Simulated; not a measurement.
# NaPt₂: one change and its effect

System: NaPt₂ (6 atoms in the cell).
Method of run 1: DFT PBEsol, scalar-relativistic, plane waves, PAW, no spin polarisation.

The structure was made by swapping elements on the sites of another compound; it need not be a known phase. Text and figures count atoms from 1; the logs count them from 0 in places.

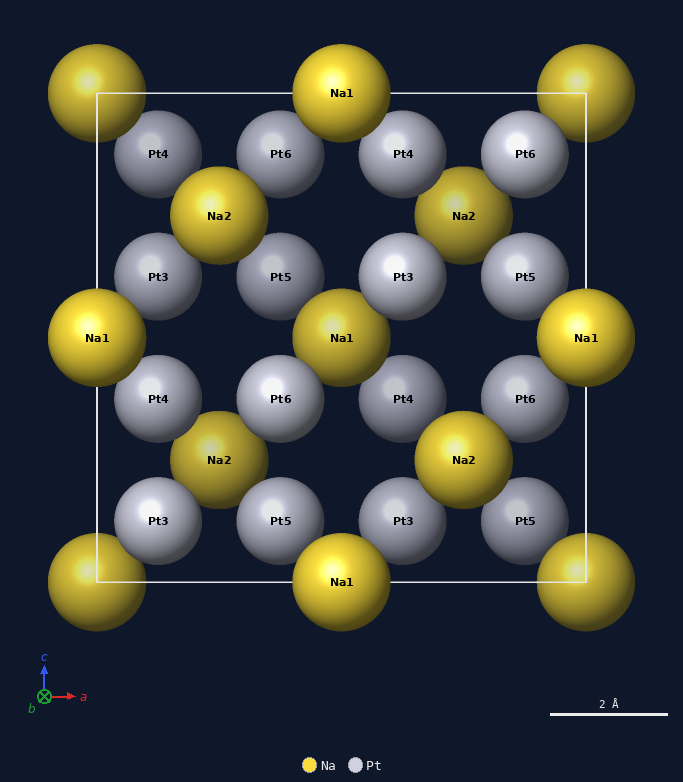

The structure (spheres-only view of the cell 4 times as large as that of the calculation, set on its symmetry axes, along the b axis; atoms are numbered from 1 in the order of the input).

### Input, run 1
```yaml
crystal:
  lattice:
    - [0.0, 4.210079622, 4.210079622]
    - [4.210079622, 0.0, 4.210079622]
    - [4.210079622, 4.210079622, 0.0]
  atoms:
    - { symbol: Na, position: [0.5, 0.5, 0.5] }
    - { symbol: Na, position: [0.75, 0.75, 0.75] }
    - { symbol: Pt, position: [0.125, 0.125, 0.125] }
    - { symbol: Pt, position: [0.625, 0.125, 0.125] }
    - { symbol: Pt, position: [0.125, 0.125, 0.625] }
    - { symbol: Pt, position: [0.125, 0.625, 0.125] }
basis:
  ecutwfc: 420
kpoints:
  mp_grid: { grid: [8, 8, 8] }
hamiltonian:
  xc: pbesol
scf:
  occupations: { method: gaussian, width: 0.1 }
output:
  forces: true
  stress: true
  eigenvalues: true
```

Hardware: 1 thread of an Arm (aarch64) CPU, shared host.

### Output, shortened to warnings, some set-up lines, iterations and results (run 1)
```
Basis set: ecut = 420 eV, 2891 PW (Γ), exchange–correlation on 80×80×80 points (8 copies of the dense FFT grid, shifted against one another)
Symmetry: 48 space group operations
k-points: 29 of 512
Initial density: superposition of atomic densities (neutral atoms: chi_scale 0, normalization atom), corrected by the library's trained network
[...]
SCF iter   1: F=—  HF=-52484.755241 eV  |F-HF|=—  |Δ(HF+E_count)|=         —  Δρ=4.91e-3  dr2=4.06e-2  ethr=1.77e-3  ⟨swp⟩=5.5  Hψ=4847  notcnv=0  defer=24
SCF iter   2: F=—  HF=-52484.754417 eV  |F-HF|=—  |Δ(HF+E_count)|=   8.24e-4  Δρ=4.06e-3  dr2=2.89e-2  ethr=4.51e-5  ⟨swp⟩=2.0  Hψ=2695  notcnv=0  defer=23
SCF iter   3: F=—  HF=-52484.747639 eV  |F-HF|=—  |Δ(HF+E_count)|=   6.78e-3  Δρ=5.52e-4  dr2=5.12e-4  ethr=3.21e-5  ⟨swp⟩=2.1  Hψ=2111  notcnv=0  defer=23
SCF iter   4: F=—  HF=-52484.747510 eV  |F-HF|=—  |Δ(HF+E_count)|=   1.30e-4  Δρ=1.33e-4  dr2=1.14e-5  ethr=5.69e-7  ⟨swp⟩=2.2  Hψ=2387  notcnv=0  defer=23
SCF iter   5: F=—  HF=-52484.747504 eV  |F-HF|=—  |Δ(HF+E_count)|=   5.90e-6  Δρ=2.67e-5  dr2=6.55e-7  ethr=1.27e-8  ⟨swp⟩=2.4  Hψ=2815  notcnv=0  defer=23
SCF iter   6: F=-52484.747504 eV  HF=-52484.747504 eV  |F-HF|=1.99e-8  |Δ(HF+E_count)|=   3.88e-7  Δρ=5.85e-6  dr2=3.26e-8  ethr=1.11e-10  ⟨swp⟩=8.8  Hψ=5878  notcnv=0
SCF 1 converged in 6 iterations: F = -52484.747504 eV  dr2 = 3.26e-8
SCF converged after 6 iterations
Free energy (F): -52484.747504 eV
Harris-Foulkes:  -52484.747504 eV  (|F-HF|=1.99e-8)
Internal energy: -52484.716528 eV  (E = F + TS)
E sigma→0 (E₀):  -52484.732016 eV
Entropy (-TS):   -0.030976 eV (-5.163 meV/atom)
Fermi energy:    8.166186 eV
--- Per-component energies (eV) ---
  E_band       = -1822.348841
  E_kinetic    = 2769.968839
  E_local      = -12524.838735  (includes V_loc(G=0)·N_el)
  E_nonlocal   = 1047.912901
  E_hartree    = 4708.903578
  E_xc         = -1103.040639
  E_vxc        = -1288.636156  (∫ρ·V_xc dr)
  E_paw        = -37773.139870  (= ΣΔE_a)
  E_vpaw       = -1244.574893  (= ΣTr[D̂ρ^β])
  E_aug_tail   = 0.000664  (compensation charges beyond the density's cutoff)
  E_ewald      = -9611.740579
  E_core_change = 1.257312  (= ΣΔE_core)
  E_smearing   = -0.030976  (= −TS)
  E_closure    = -0.000000  (closes the sum)
  Σ components = -52484.747504   (vs F -52484.747504, Δ=0.00e0)
--- Forces (eV/Å), atoms counted from 1 ---
  atom   1  Na    -0.00000000     0.00000000    -0.00000000
  atom   2  Na    -0.00000000     0.00000000    -0.00000000
  atom   3  Pt     0.00000000    -0.00000000     0.00000000
  atom   4  Pt     0.00000000    -0.00000000    -0.00000000
  atom   5  Pt     0.00000000    -0.00000000    -0.00000000
  atom   6  Pt     0.00000000    -0.00000000     0.00000000
  max |Σ_I F_I| component: 2.31e-18 eV/Å
--- Stress (GPa, compression-positive) ---
      -19.643942      -0.000000       0.000000
       -0.000000     -19.643942      -0.000000
        0.000000      -0.000000     -19.643942
  P = ⅓ Tr σ = -19.6439 GPa (-196.439 kbar)
```

Run 2 used a changed input.

### The two runs side by side

| quantity | run 1 | run 2 |
| --- | --- | --- |
| outcome | converged | converged |
| free energy per atom (eV) | −8747.4579 | −8747.4203 |
| energy per atom, smearing taken to zero (eV) | −8747.4553 | −8747.4166 |
| gap on the mesh (eV) | 0.00 | 0.00 |
| pressure (GPa) | −19.64 | −19.43 |
| largest force (eV/Å) | 0.000 | 0.000 |
| SCF iterations | 6 | 6 |
| irreducible k-points | 29 | 8 |
| plane waves at Γ | 2891 | 2891 |
| wall time (shared host) | 10 s | 3.4 s |

Which change of the input explains these differences?

The change (lines with − go, lines with + come):
```diff
-  mp_grid: { grid: [8, 8, 8] }
+  mp_grid: { grid: [4, 4, 4] }
```

The free energy of run 2 is 37.6 meV per atom higher, which measures how much it depends on this numerical setting. The pressure goes from −19.64 to −19.43 GPa. The number of SCF iterations is the same. The irreducible k-points go from 29 to 8.

### Output, shortened to warnings, some set-up lines, iterations and results (run 2)
```
Basis set: ecut = 420 eV, 2891 PW (Γ), exchange–correlation on 80×80×80 points (8 copies of the dense FFT grid, shifted against one another)
Symmetry: 48 space group operations
k-points: 8 of 64
Initial density: superposition of atomic densities (neutral atoms: chi_scale 0, normalization atom), corrected by the library's trained network
[...]
SCF iter   1: F=—  HF=-52484.535918 eV  |F-HF|=—  |Δ(HF+E_count)|=         —  Δρ=6.31e-3  dr2=7.38e-2  ethr=1.77e-3  ⟨swp⟩=5.4  Hψ=1337  notcnv=0  defer=4
SCF iter   2: F=—  HF=-52484.530071 eV  |F-HF|=—  |Δ(HF+E_count)|=   5.85e-3  Δρ=5.09e-3  dr2=3.81e-2  ethr=8.20e-5  ⟨swp⟩=2.0  Hψ=744  notcnv=0  defer=6
SCF iter   3: F=—  HF=-52484.522107 eV  |F-HF|=—  |Δ(HF+E_count)|=   7.96e-3  Δρ=7.01e-4  dr2=8.89e-4  ethr=4.24e-5  ⟨swp⟩=2.1  Hψ=590  notcnv=0  defer=6
SCF iter   4: F=—  HF=-52484.521923 eV  |F-HF|=—  |Δ(HF+E_count)|=   1.84e-4  Δρ=1.99e-4  dr2=2.66e-5  ethr=9.88e-7  ⟨swp⟩=2.0  Hψ=614  notcnv=0  defer=6
SCF iter   5: F=—  HF=-52484.521930 eV  |F-HF|=—  |Δ(HF+E_count)|=   7.04e-6  Δρ=3.26e-5  dr2=6.19e-7  ethr=2.95e-8  ⟨swp⟩=2.4  Hψ=761  notcnv=0  defer=6
SCF iter   6: F=-52484.521931 eV  HF=-52484.521931 eV  |F-HF|=5.76e-9  |Δ(HF+E_count)|=   5.41e-7  Δρ=5.30e-6  dr2=3.06e-8  ethr=1.11e-10  ⟨swp⟩=8.6  Hψ=1644  notcnv=0
SCF 1 converged in 6 iterations: F = -52484.521931 eV  dr2 = 3.06e-8
SCF converged after 6 iterations
Free energy (F): -52484.521931 eV
Harris-Foulkes:  -52484.521931 eV  (|F-HF|=5.76e-9)
Internal energy: -52484.477859 eV  (E = F + TS)
E sigma→0 (E₀):  -52484.499895 eV
Entropy (-TS):   -0.044072 eV (-7.345 meV/atom)
Fermi energy:    8.128438 eV
--- Per-component energies (eV) ---
  E_band       = -1823.597401
  E_kinetic    = 2769.520281
  E_local      = -12522.642001  (includes V_loc(G=0)·N_el)
  E_nonlocal   = 1047.766390
  E_hartree    = 4707.385060
  E_xc         = -1102.967754
  E_vxc        = -1288.540271  (∫ρ·V_xc dr)
  E_paw        = -37773.057231  (= ΣΔE_a)
  E_vpaw       = -1244.478338  (= ΣTr[D̂ρ^β])
  E_aug_tail   = 0.000664  (compensation charges beyond the density's cutoff)
  E_ewald      = -9611.740579
  E_core_change = 1.257312  (= ΣΔE_core)
  E_smearing   = -0.044072  (= −TS)
  E_closure    = 0.000000  (closes the sum)
  Σ components = -52484.521931   (vs F -52484.521931, Δ=0.00e0)
--- Forces (eV/Å), atoms counted from 1 ---
  atom   1  Na    -0.00000000    -0.00000000     0.00000000
  atom   2  Na     0.00000000    -0.00000000     0.00000000
  atom   3  Pt     0.00000000    -0.00000000    -0.00000000
  atom   4  Pt     0.00000000     0.00000000     0.00000000
  atom   5  Pt     0.00000000    -0.00000000    -0.00000000
  atom   6  Pt     0.00000000     0.00000000    -0.00000000
  max |Σ_I F_I| component: 7.23e-19 eV/Å
--- Stress (GPa, compression-positive) ---
      -19.434797       0.000000       0.000000
       -0.000000     -19.434797      -0.000000
        0.000000      -0.000000     -19.434797
  P = ⅓ Tr σ = -19.4348 GPa (-194.348 kbar)
```

For both runs: Spin–orbit coupling is left out, which matters for Pt. For run 1: The cell is under a tension of 19.6 GPa at this level, so it is not at its equilibrium volume. For run 2: The cell is under a tension of 19.4 GPa at this level, so it is not at its equilibrium volume.
